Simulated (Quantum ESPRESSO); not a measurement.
# Sc: Eliashberg function

Sc, cubic, space group Fm3̄m (No. 225); a = 4.472 Å. Computed with LDA in Quantum ESPRESSO: phonons by linear response on 4 × 4 × 4 wavevectors, at the computed lattice constants.

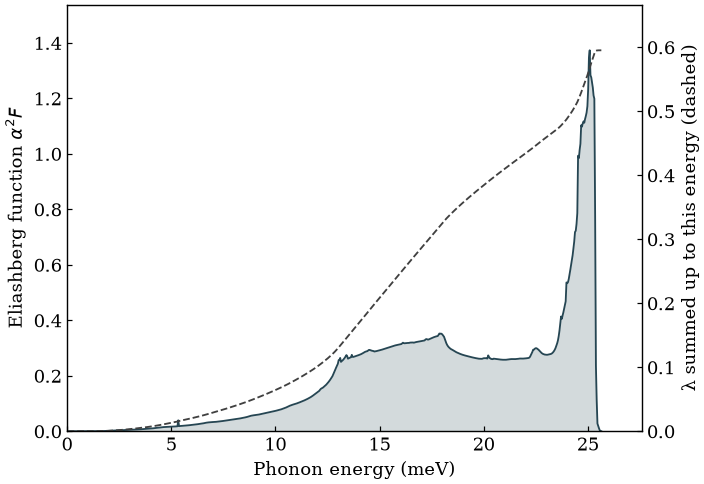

α²F counts the phonons at each energy, weighted by how strongly they scatter electrons at the Fermi level; λ is twice the integral of α²F(ω)/ω. The dashed line ends at λ = 0.60. Phonons under 17.3 meV supply half of it. The logarithmic mean of the phonon energies, weighted by the coupling, is 16.0 meV.

Sc normally takes another structure (P6₃/mmc).

The underlying crystal structure is not the ambient form of Sc, or its cell was measured under non-ambient conditions.

Measured cost of this study's runs, whether or not they are used above (LDA, Sc, 1 atom, k-mesh 12×12×12, cutoff 78 Ry, q-mesh 4×4×4), on shared hosts:

| program | run | hardware | wall time |
| --- | --- | --- | --- |
| Quantum ESPRESSO's ph.x | phonons by linear response | 4 MPI ranks of Arm Neoverse V2 | 30 min |
| Quantum ESPRESSO's matdyn.x | phonon density of states, Eliashberg function | 1 thread of Arm Neoverse V2 | 18 s |

Each time is that of one step. Some steps read the files of earlier runs, which need not all be listed here.

[This study's Quantum ESPRESSO runs used version 7.5.]
